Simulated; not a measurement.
**MgCu₆OF₁₁: field-gradient calculation (part 1 of 2)**

System: MgCu₆OF₁₁ (P1, 19 atoms in the cell).
Method: DFT, r2SCAN, plane-wave PAW, default files, scalar-relativistic, no spin polarisation.

The structure derives from a Materials Project entry. It belongs to a series of runs on one base structure; here: functional r2SCAN. Figures and captions count atoms from 1; the log counts them from 0 in places.

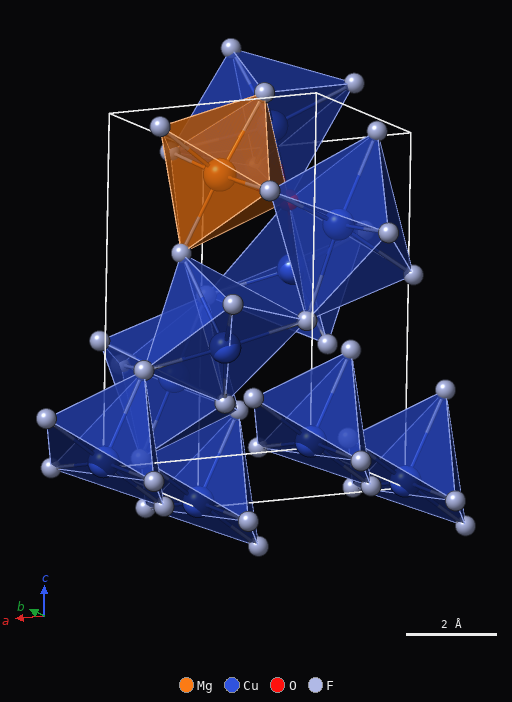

Fig. 1: The structure (polyhedral view of the cell of the calculation, seen at an oblique angle; polyhedra are completed across the faces of the cell). An atom can appear more than once, as a periodic image.

Key numbers

```tsv
quantity	value
outcome	converged
space group (tolerance 0.01 Å)	P1 (1)
electrons treated	207
free energy	−51189.5120 eV
Fermi energy	5.753 eV
pressure	−4.94 GPa
field gradient V_zz (10²¹ V/m²)	Mg −0.84, Cu −12.30, Cu −8.59, Cu 10.82, Cu 4.00, Cu −13.49, Cu −9.60, O −11.36 (the first 8 of 19 sites)
largest force (length of the vector)	0.326 eV/Å
hardware	2 threads of Intel Xeon @ 2.50GHz (Skylake/Cascade Lake), 189 GiB of memory available, shared host
wall time	11 min (CPU time 22 min)
peak memory	2.5 GiB
```

The run has no spin polarisation, so a magnetic state may lie lower.

The input
```yaml
crystal:
  lattice:
    - [5.0231226993, 0.0, 0.0]
    - [-0.0551004021, 5.6183438751, 0.0]
    - [-0.1506694187, -0.5024186956, 8.1382124262]
  atoms:
    - { symbol: Mg, position: [0.526735, 0.855782, 0.816082] }
    - { symbol: Cu, position: [0.000412, 0.993295, 0.018324] }
    - { symbol: Cu, position: [0.461265, 0.458522, 0.994473] }
    - { symbol: Cu, position: [0.040595, 0.65514, 0.67083] }
    - { symbol: Cu, position: [0.427155, 0.287326, 0.608956] }
    - { symbol: Cu, position: [0.512294, 0.800224, 0.334704] }
    - { symbol: Cu, position: [0.978362, 0.316591, 0.333396] }
    - { symbol: O, position: [0.348171, 0.517249, 0.772163] }
    - { symbol: F, position: [0.839374, 0.702895, 0.916172] }
    - { symbol: F, position: [0.212917, 0.007878, 0.735426] }
    - { symbol: F, position: [0.680452, 0.157118, 0.926383] }
    - { symbol: F, position: [0.717063, 0.830315, 0.608348] }
    - { symbol: F, position: [0.812095, 0.356046, 0.548356] }
    - { symbol: F, position: [0.209708, 0.602897, 0.415209] }
    - { symbol: F, position: [0.343024, 0.09185, 0.41355] }
    - { symbol: F, position: [0.640674, 0.511862, 0.217279] }
    - { symbol: F, position: [0.335247, 0.816954, 0.040541] }
    - { symbol: F, position: [0.812121, 0.997238, 0.264638] }
    - { symbol: F, position: [0.144004, 0.290821, 0.115171] }
kpoints:
  mp_grid: { grid: [7, 6, 4] }
scf:
  occupations: { method: fermi_dirac, width: 0.05 }
hamiltonian:
  xc: r2scan
  pseudopotentials: { kind: paw }
output:
  forces: true
  stress: true
  populations: true
  efg:
    quadrupole_moments_barn: { Mg: 0.1994, Cu: -0.22, O: -0.02558 }
    contact_densities: true
  write_density: true
  write_potential: true
  elf: true
  volumetric_format: npy
```

Command:
```bash
dft run input.yaml --threads 2 --pin off --max-ram 5120MiB --backend cpu --events-out ev --progress --plain --runs-dir out
```

What the program printed
```
Engine: dft, x86_64-unknown-linux-gnu
Pseudopotentials: kind: paw
Pseudopotential: Mg, paw, valence charge 10, recommended cutoff 500 eV (meta_gga), Mg.paw
Pseudopotential: Cu, paw, valence charge 19, recommended cutoff 500 eV (meta_gga), Cu.paw
Pseudopotential: O, paw, valence charge 6, recommended cutoff 500 eV (meta_gga), O.paw
Pseudopotential: F, paw, valence charge 7, recommended cutoff 500 eV (meta_gga), F.paw
Functional definition: r2SCAN
  parameter k0 = 0.174
  parameter k1 = 0.065
  parameter a1 = 4.9479
  exchange = r2scan_x(k0 = k0, k1 = k1, a1 = a1)
  correlation = r2scan_c
Crystal: 19 atoms, lattice volume = 229.674 Å³
Basis set: ecut = 500 eV, 5821 PW (Γ), exchange–correlation on 160×180×240 points (64 copies of the dense FFT grid, shifted against one another)
Bands: 125, of which v1, the nominal top of the filled ones, is band 104 counted from 1 (103 counted from 0)
Symmetry: 1 space group operations
Space group: P1 (ITA 1), of the structure as read, at distance tolerance 6.1e-5 Å
k-points: 86 of 168 (time reversal used)
Non-local potential: Mg, projectors of the file, l = 0: 3, l = 1: 2, l = 2: 1
Non-local potential: Cu, projectors of the file, l = 0: 3, l = 1: 2, l = 2: 3, l = 3: 1
Non-local potential: O, projectors of the file, l = 0: 2, l = 1: 2, l = 2: 1
Non-local potential: F, projectors of the file, l = 0: 2, l = 1: 2, l = 2: 1
PAW form: soft (Blöchl's): semilocal exchange-correlation on the pseudo side does not see the compensation charge
PAW frozen core: Mg, regenerated for the run's functional (the file was generated under x = pbe(κ = 0.804, μ = 0.2195149727645171), c = pbe(β = 0.06672455060314922))
PAW frozen core: Cu, regenerated for the run's functional (the file was generated under x = pbe(κ = 0.804, μ = 0.2195149727645171), c = pbe(β = 0.06672455060314922))
PAW frozen core: O, regenerated for the run's functional (the file was generated under x = pbe(κ = 0.804, μ = 0.2195149727645171), c = pbe(β = 0.06672455060314922))
PAW frozen core: F, regenerated for the run's functional (the file was generated under x = pbe(κ = 0.804, μ = 0.2195149727645171), c = pbe(β = 0.06672455060314922))
PAW one-centre angular grid: Mg, 302 points (default); XC on 224 Gauss nodes
PAW one-centre angular grid: Cu, 590 points (default); XC on 160 Gauss nodes
PAW one-centre angular grid: O, 302 points (default); XC on 160 Gauss nodes
PAW one-centre angular grid: F, 302 points (default); XC on 160 Gauss nodes
Initial density: superposition of atomic densities (neutral atoms: chi_scale 0, normalization atom), corrected by the library's trained network
Initial wavefunctions: pseudopotential atomic-orbital guess
Functional: x = r2scan, c = r2scan; τ floored in thin density (d = 2e-4 eV/Å³)
SCF iter   1: F=—  HF=-51189.512146 eV  |F-HF|=—  |Δ(HF+E_count)|=         —  Δρ=4.44e-2  dr2=4.50e0  dr2_τ=3.68e-1  ethr=1.77e-3  ⟨swp⟩=5.8  Hψ=40361  notcnv=0  defer=153
preconditioner: auto → LDOS  [metal: Δε(μ)=0.006 eV  Ē_g=15.119 eV  σ=0.050 eV  W_gap=0.03  n_scr=76 (ndim 8)  ℏωp=30.1 eV  f_vac=0.173  D(μ)=12.38/eV (n_scr^D=120)  β→1.0]
SCF iter   2: F=—  HF=-51189.665201 eV  |F-HF|=—  |Δ(HF+E_count)|=   1.53e-1  Δρ=2.07e-2  dr2=5.51e-1  dr2_τ=4.05e-2  ethr=1.77e-3  ⟨swp⟩=2.4  Hψ=17531  notcnv=0  defer=1125
SCF iter   3: F=—  HF=-51189.546374 eV  |F-HF|=—  |Δ(HF+E_count)|=   1.19e-1  Δρ=1.38e-2  dr2=3.67e-1  dr2_τ=4.83e-3  ethr=2.66e-4  ⟨swp⟩=2.0  Hψ=18755  notcnv=0  defer=1125
SCF iter   4: F=—  HF=-51189.523806 eV  |F-HF|=—  |Δ(HF+E_count)|=   2.26e-2  Δρ=7.91e-3  dr2=1.18e-1  dr2_τ=1.56e-3  ethr=1.77e-4  ⟨swp⟩=1.0  Hψ=12390  notcnv=0  defer=1122
SCF iter   5: F=—  HF=-51189.515598 eV  |F-HF|=—  |Δ(HF+E_count)|=   8.21e-3  Δρ=3.16e-3  dr2=1.65e-2  dr2_τ=2.91e-4  ethr=5.68e-5  ⟨swp⟩=1.0  Hψ=9625  notcnv=0  defer=1122
SCF iter   6: F=—  HF=-51189.513499 eV  |F-HF|=—  |Δ(HF+E_count)|=   2.10e-3  Δρ=2.86e-3  dr2=1.56e-2  dr2_τ=1.90e-4  ethr=7.99e-6  ⟨swp⟩=1.8  Hψ=9976  notcnv=0  defer=1122
SCF iter   7: F=—  HF=-51189.512416 eV  |F-HF|=—  |Δ(HF+E_count)|=   1.08e-3  Δρ=1.08e-3  dr2=2.19e-3  dr2_τ=5.96e-5  ethr=7.55e-6  ⟨swp⟩=1.0  Hψ=9625  notcnv=0  defer=1122
SCF iter   8: F=—  HF=-51189.512290 eV  |F-HF|=—  |Δ(HF+E_count)|=   1.26e-4  Δρ=6.73e-4  dr2=1.02e-3  dr2_τ=9.76e-6  ethr=1.06e-6  ⟨swp⟩=1.0  Hψ=9625  notcnv=0  defer=1122
SCF iter   9: F=—  HF=-51189.512261 eV  |F-HF|=—  |Δ(HF+E_count)|=   2.87e-5  Δρ=2.17e-4  dr2=1.02e-4  dr2_τ=2.35e-6  ethr=4.95e-7  ⟨swp⟩=1.0  Hψ=9625  notcnv=0  defer=1122
SCF iter  10: F=—  HF=-51189.512261 eV  |F-HF|=—  |Δ(HF+E_count)|=   3.79e-7  Δρ=1.83e-4  dr2=7.29e-5  dr2_τ=5.60e-7  ethr=4.93e-8  ⟨swp⟩=1.4  Hψ=9730  notcnv=0  defer=1122
SCF iter  11: F=—  HF=-51189.512051 eV  |F-HF|=—  |Δ(HF+E_count)|=   2.10e-4  Δρ=1.27e-4  dr2=3.48e-5  dr2_τ=2.89e-7  ethr=3.52e-8  ⟨swp⟩=1.0  Hψ=9625  notcnv=0  defer=1122
SCF iter  12: F=—  HF=-51189.512049 eV  |F-HF|=—  |Δ(HF+E_count)|=   1.39e-6  Δρ=3.98e-5  dr2=3.10e-6  dr2_τ=5.45e-8  ethr=1.68e-8  ⟨swp⟩=1.0  Hψ=9625  notcnv=0  defer=1122
SCF iter  13: F=—  HF=-51189.512049 eV  |F-HF|=—  |Δ(HF+E_count)|=   2.16e-7  Δρ=2.01e-5  dr2=9.25e-7  dr2_τ=1.60e-8  ethr=1.50e-9  ⟨swp⟩=2.0  Hψ=10555  notcnv=0  defer=1122
SCF iter  14: F=—  HF=-51189.512049 eV  |F-HF|=—  |Δ(HF+E_count)|=  8.59e-10  Δρ=1.08e-5  dr2=2.14e-7  dr2_τ=3.82e-9  ethr=4.47e-10  ⟨swp⟩=1.0  Hψ=9629  notcnv=0  defer=1122
SCF iter  15: F=-51189.512049 eV  HF=-51189.512049 eV  |F-HF|=5.51e-8  |Δ(HF+E_count)|=   1.98e-8  Δρ=5.30e-6  dr2=5.91e-8  dr2_τ=9.62e-10  ethr=4.83e-11  ⟨swp⟩=12.8  Hψ=73085  notcnv=0
SCF 1 converged in 15 iterations: F = -51189.512049 eV  dr2 = 5.91e-8
  greatest PAW one-centre occupation: 1.000 electrons in one spin orbital (limit 2), on the Cu atom at site 1 (counted from 0), in its partial waves of l = 1
```

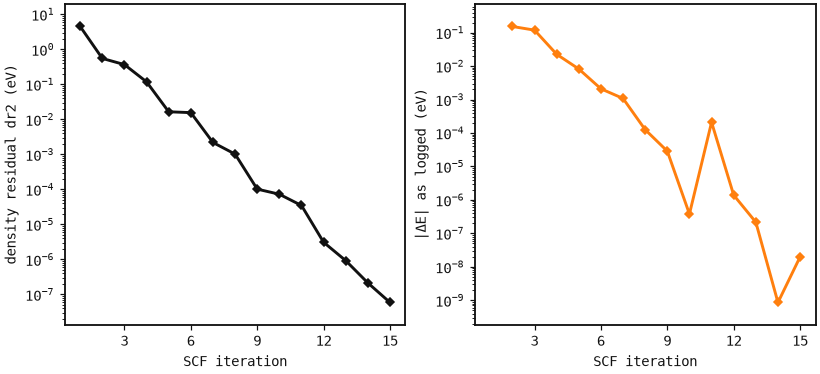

Fig. 2: Convergence of the self-consistent field: density residual dr2 and size of the energy change against the SCF iteration. The residual falls at every step.

```
SCF converged after 15 iterations
Free energy (F): -51189.512049 eV
Harris-Foulkes:  -51189.512049 eV  (|F-HF|=5.51e-8)
Internal energy: -51189.399709 eV  (E = F + TS)
E sigma→0 (E₀):  -51189.455879 eV
Entropy (-TS):   -0.112340 eV (-5.913 meV/atom)
Fermi energy:    5.753438 eV
--- Per-component energies (eV) ---
  E_band       = -4151.845688
  E_kinetic    = 4305.126201
  E_local      = -40186.923588  (includes V_loc(G=0)·N_el)
  E_nonlocal   = 3363.336153
  E_hartree    = 17093.392859
  E_xc         = -1456.054201
  E_vxc        = -2138.657074  (∫ρ·V_xc dr)
  E_paw        = -12782.616007  (= ΣΔE_a)
  E_vpaw       = -3833.400501  (= ΣTr[D̂ρ^β])
  E_aug_tail   = 0.013397  (compensation charges beyond the density's cutoff)
  E_vtau       = 151.871381  (kinetic-family band-sum trace: ∫τ·v_τ [+ j·A + Jᵃ·Aᵃ] dr)
  E_ewald      = -21523.464419
  E_core_change = -2.210104  (= ΣΔE_core)
  E_smearing   = -0.112340  (= −TS)
  E_closure    = -0.000000  (closes the sum)
  Σ components = -51189.512049   (vs F -51189.512049, Δ=0.00e0)
--- Forces (eV/Å), atoms counted from 1 ---
  atom   1  Mg     0.04381855     0.03095651     0.04615799
  atom   2  Cu     0.07303662     0.07778907     0.00745817
  atom   3  Cu     0.18366044     0.04321807    -0.05317673
  atom   4  Cu     0.01998205     0.11097591     0.09903893
  atom   5  Cu    -0.02588048    -0.01084784     0.06966710
  atom   6  Cu     0.03084706    -0.01675591    -0.01168075
  atom   7  Cu     0.11642373    -0.02111383     0.06880514
  atom   8  O     -0.25058225     0.00909199    -0.10975689
  atom   9  F     -0.09556267     0.14319928    -0.07585294
  atom  10  F      0.16522318    -0.19683543    -0.07570324
  atom  11  F     -0.10630623     0.05397026     0.04868014
  atom  12  F      0.11829509    -0.16511440     0.12963728
  atom  13  F     -0.16058145    -0.00278641    -0.13140439
  atom  14  F      0.16089781    -0.00369780    -0.13553431
  atom  15  F      0.17240225    -0.05248079     0.08300041
  atom  16  F     -0.17883283     0.18687632     0.04612204
  atom  17  F     -0.00169701    -0.17798970    -0.15894781
  atom  18  F     -0.26879666     0.04886726     0.17817141
  atom  19  F      0.00371227    -0.05738652    -0.02457643
  max |Σ_I F_I| component: 1.05e-4 eV/Å
--- Stress (GPa, compression-positive) ---
       -4.855775       0.021519       0.117411
        0.021515      -5.059593      -0.722678
        0.117407      -0.722683      -4.909981
  P = ⅓ Tr σ = -4.9418 GPa (-49.418 kbar)
--- PAW observables at the nuclei: V_zz in 10²¹ V/m², potentials from the cell's mean, atoms counted from 1 ---
  atom   1  Mg V_zz =    -0.840781   η = 0.7876   by run symmetry: allowed   C_q = -4.0538 MHz
            electrostatic potential = -1102.210825 V   contact ρ = 7781.520340 e/Å³
  atom   2  Cu V_zz =   -12.295109   η = 0.1270   by run symmetry: allowed   C_q = +65.4048 MHz
            electrostatic potential = -3752.613583 V   contact ρ = 147396.476595 e/Å³
  atom   3  Cu V_zz =    -8.592323   η = 0.8249   by run symmetry: allowed   C_q = +45.7075 MHz
            electrostatic potential = -3752.507016 V   contact ρ = 147395.944694 e/Å³
  atom   4  Cu V_zz =   +10.823161   η = 0.4417   by run symmetry: allowed   C_q = -57.5746 MHz
            electrostatic potential = -3752.594373 V   contact ρ = 147396.109576 e/Å³
  atom   5  Cu V_zz =    +3.995267   η = 0.9552   by run symmetry: allowed   C_q = -21.2531 MHz
            electrostatic potential = -3752.488613 V   contact ρ = 147402.923551 e/Å³
  atom   6  Cu V_zz =   -13.491352   η = 0.1242   by run symmetry: allowed   C_q = +71.7683 MHz
            electrostatic potential = -3752.436899 V   contact ρ = 147397.248286 e/Å³
  atom   7  Cu V_zz =    -9.601188   η = 0.2222   by run symmetry: allowed   C_q = +51.0743 MHz
            electrostatic potential = -3752.584415 V   contact ρ = 147394.743210 e/Å³
  atom   8  O  V_zz =   -11.357999   η = 0.7019   by run symmetry: allowed   C_q = +7.0252 MHz
            electrostatic potential = -619.836088 V   contact ρ = 2152.279063 e/Å³
  atom   9  F  V_zz =    +6.793483   η = 0.4731   by run symmetry: allowed
            electrostatic potential = -736.808323 V   contact ρ = 3120.988336 e/Å³
  atom  10  F  V_zz =    +7.216672   η = 0.0901   by run symmetry: allowed
            electrostatic potential = -737.243202 V   contact ρ = 3121.114509 e/Å³
  atom  11  F  V_zz =   +10.267358   η = 0.6415   by run symmetry: allowed
            electrostatic potential = -736.845567 V   contact ρ = 3120.549445 e/Å³
  atom  12  F  V_zz =    +7.074313   η = 0.9343   by run symmetry: allowed
            electrostatic potential = -737.566634 V   contact ρ = 3120.226973 e/Å³
  atom  13  F  V_zz =   +11.063053   η = 0.9263   by run symmetry: allowed
            electrostatic potential = -736.895301 V   contact ρ = 3121.557449 e/Å³
  atom  14  F  V_zz =   +11.684574   η = 0.5996   by run symmetry: allowed
            electrostatic potential = -736.964879 V   contact ρ = 3121.687657 e/Å³
  atom  15  F  V_zz =   +11.838638   η = 0.9704   by run symmetry: allowed
            electrostatic potential = -736.943909 V   contact ρ = 3120.918454 e/Å³
  atom  16  F  V_zz =   -11.307508   η = 0.5487   by run symmetry: allowed
            electrostatic potential = -737.071895 V   contact ρ = 3121.112925 e/Å³
  atom  17  F  V_zz =   +10.587314   η = 0.3946   by run symmetry: allowed
            electrostatic potential = -736.886068 V   contact ρ = 3121.005116 e/Å³
  atom  18  F  V_zz =   +13.476022   η = 0.5462   by run symmetry: allowed
            electrostatic potential = -737.275076 V   contact ρ = 3121.266649 e/Å³
  atom  19  F  V_zz =   -11.578800   η = 0.1905   by run symmetry: allowed
            electrostatic potential = -736.698564 V   contact ρ = 3121.071425 e/Å³
--- Band table (eV; the first three rows and the last of 86) ---
  k-point 0: bands = ["-109.7892", "-109.7774", "-109.7173", "-109.6582", "-109.6421", "-109.6157", "-70.6424", "-65.9395", "-65.8809", "-65.8709", "-65.8664", "-65.8342", "-65.7725", "-65.7151", "-65.6714", "-65.5931", "-65.5649", "-65.5465", "-65.3795", "-65.3319", "-65.2631", "-65.1677", "-65.1437", "-65.1366", "-65.0695", "-35.7810", "-35.7724", "-35.7470", "-19.0375", "-18.7767", "-18.6297", "-18.5707", "-18.5380", "-18.4212", "-18.3180", "-18.2364", "-18.2075", "-18.0339", "-17.8978", "-13.3348", "-1.2223", "-0.9116", "-0.5440", "-0.5257", "-0.3069", "-0.2474", "-0.1875", "-0.0958", "-0.0704", "0.0418", "0.1291", "0.2484", "0.3694", "0.4357", "0.4696", "0.5846", "0.6537", "0.8372", "0.9148", "0.9248", "1.0147", "1.0902", "1.1357", "1.1735", "1.3549", "1.4523", "1.6376", "1.6934", "1.8264", "1.9026", "2.0218", "2.1555", "2.2060", "2.3120", "2.3703", "2.6878", "3.8852", "3.9659", "3.9997", "4.0633", "4.1390", "4.1651", "4.2103", "4.2944", "4.3259", "4.3406", "4.3871", "4.4089", "4.4540", "4.4641", "4.5346", "4.5575", "4.5851", "4.6391", "4.7099", "4.8189", "4.8936", "4.9373", "4.9890", "5.1323", "5.3624", "5.6468", "5.6625", "5.9058", "6.0240", "6.1493", "8.6963", "11.7770", "11.8522", "13.7199", "13.8580", "14.0205", "14.2918", "14.6216", "15.3311", "15.7268", "15.9348", "16.3005", "16.7745", "17.0723", "17.3311", "17.4535", "17.7952", "17.9867", "18.3510"]
  k-point 1: bands = ["-109.7892", "-109.7774", "-109.7173", "-109.6582", "-109.6421", "-109.6157", "-70.6424", "-65.9395", "-65.8809", "-65.8709", "-65.8664", "-65.8342", "-65.7725", "-65.7151", "-65.6714", "-65.5931", "-65.5649", "-65.5465", "-65.3795", "-65.3319", "-65.2631", "-65.1677", "-65.1437", "-65.1366", "-65.0695", "-35.7810", "-35.7724", "-35.7470", "-19.0315", "-18.7901", "-18.6279", "-18.5687", "-18.5360", "-18.4217", "-18.3122", "-18.2373", "-18.2100", "-18.0342", "-17.8977", "-13.3347", "-1.1887", "-0.9451", "-0.6146", "-0.5425", "-0.4114", "-0.2281", "-0.1641", "-0.0512", "0.0276", "0.0990", "0.1291", "0.2593", "0.3533", "0.4120", "0.5003", "0.5688", "0.6779", "0.7504", "0.8915", "0.9660", "1.0503", "1.0975", "1.1736", "1.2494", "1.3474", "1.4325", "1.5973", "1.7179", "1.8245", "1.8784", "1.9923", "2.1128", "2.2012", "2.2759", "2.3798", "2.6751", "3.9031", "3.9378", "4.0104", "4.0621", "4.1373", "4.1691", "4.2079", "4.2795", "4.3215", "4.3418", "4.3903", "4.4124", "4.4531", "4.4701", "4.5103", "4.5495", "4.6050", "4.6653", "4.7213", "4.8182", "4.8539", "4.9449", "5.0606", "5.1411", "5.3300", "5.5868", "5.7066", "5.8925", "6.0373", "6.1392", "8.9692", "10.7124", "12.8770", "13.7417", "13.8419", "14.0192", "14.4147", "14.7496", "15.0479", "15.4635", "15.7461", "16.2365", "16.6608", "17.1178", "17.3550", "17.7079", "17.9159", "18.1809", "18.3320"]
```
